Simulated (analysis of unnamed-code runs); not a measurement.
# Levels of V_Al–H₂ in a monolayer of AlClO

An Al vacancy with two hydrogen atoms (V_Al–H₂) in a single layer of AlClO, cut from the Pmmn crystal, in a cell of 96 atoms before the defect (PBEsol). None of the levels drawn is filled.

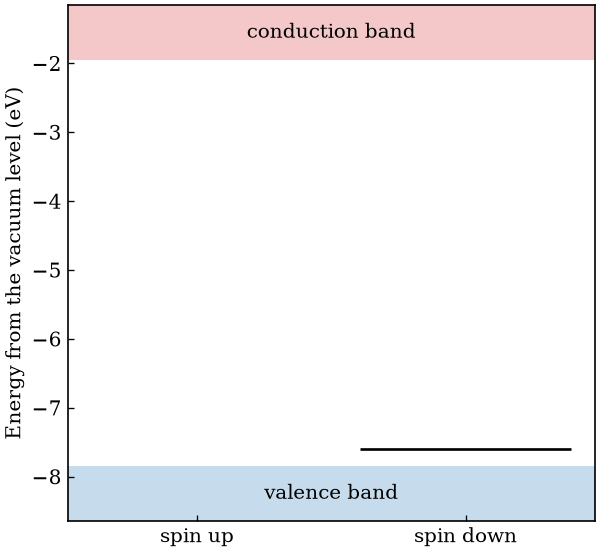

The host's gap runs from 7.85 to 1.95 eV below the vacuum, so it is 5.89 eV wide. PBEsol makes the gap too small as a rule. More than 0.15 eV from its edges the defect has no filled level, and one empty one, 0.25 eV (spin down) above the valence edge. The neutral defect costs 5.03 eV if Al and H are exchanged with the pure elements, which is one end of the range of conditions. Only a total moment of 1 μB was run, so a state with another moment may lie lower. The layer was cut from the bulk crystal; whether it can stand alone isn't tested. These are one-particle levels of the neutral defect at the zone centre; they show where charge could go, not at which Fermi level the charge changes.

Unless a measurement is named, the values are calculated.

Wall times in the study that this comes from, which may hold more runs than are used here (cutoff 420 eV), all on 4 threads of Arm Neoverse V1, shared host:

| run | level | formula | atoms | k-mesh | wall time |
| --- | --- | --- | --- | --- | --- |
| cell relaxation | PBEsol | AlClO | 6 | 9×9×1 | 39 s |
| SCF | PBEsol | AlClO | 96 | 1×1×1 | 20 s |
| relaxation of atoms | PBEsol | AlClO | 96 | 1×1×1 | 92 s |
| SCF and bands | PBEsol | AlClO | 6 | 4×4×1 | 7.3 s |
| relaxation of atoms | PBEsol, spin-polarised | Al31H2Cl32O32 | 97 | 1×1×1 | 9.3 min |
| SCF | PBEsol, spin-polarised | Al31H2Cl32O32 | 97 | 1×1×1 | 5.5 min |
